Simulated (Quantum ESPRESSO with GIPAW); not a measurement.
# Reading a static ¹⁵N powder pattern: Si₃N₄

Si₃N₄ in the cubic space group I4̄3d. Shieldings were computed by the GIPAW method with PBEsol in Quantum ESPRESSO, after the atoms had been relaxed in the given cell. The plot shows what the N site would give in a powder that doesn't spin, from the shielding tensor alone; couplings to other nuclei are left out, and 0.86 ppm of broadening is added. No reference line is used, so all values count from the isotropic shift.

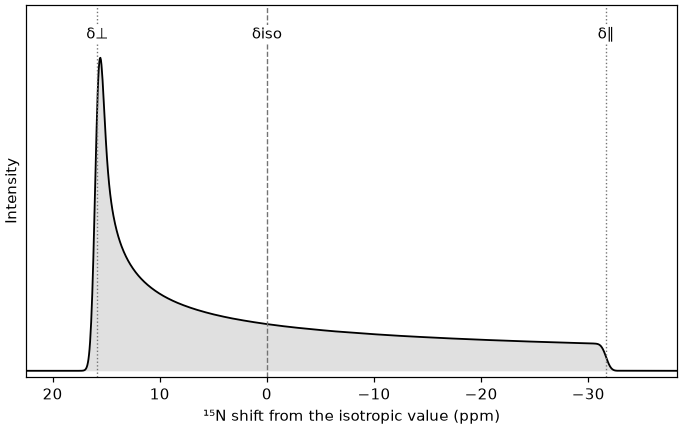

Each N atom has three Si at 1.75 Å. Two of the three principal shifts coincide, so the pattern has one high edge at δ⊥ = 15.8 ppm, where the field lies across the unique axis, and runs out at δ∥ = −31.7 ppm, where it lies along it. Far more crystallites have the axis across the field than along it, which is why the edge at δ⊥ is the high one. The span is 47.5 ppm and the skew 1.00. Fast spinning at the magic angle would gather all this into one line at zero, the mean of the three. NMR of Si₃N₄ has been measured on another structure (P31c).

Wall times in the study that this comes from, which may hold more runs than are used here (PBEsol, Si3N4, 14 atoms, k-mesh 4×4×4, cutoff 55 Ry), all on 4 MPI ranks of Arm Neoverse V1, shared host:

| program | run | wall time |
| --- | --- | --- |
| Quantum ESPRESSO's pw.x | SCF | 36 s |
| Quantum ESPRESSO's gipaw.x | NMR shieldings | 6.1 min |

Each time is that of one step. Some steps read the files of earlier runs, which need not all be listed here.

[This study's Quantum ESPRESSO runs used a patched development version (8.0dev).]
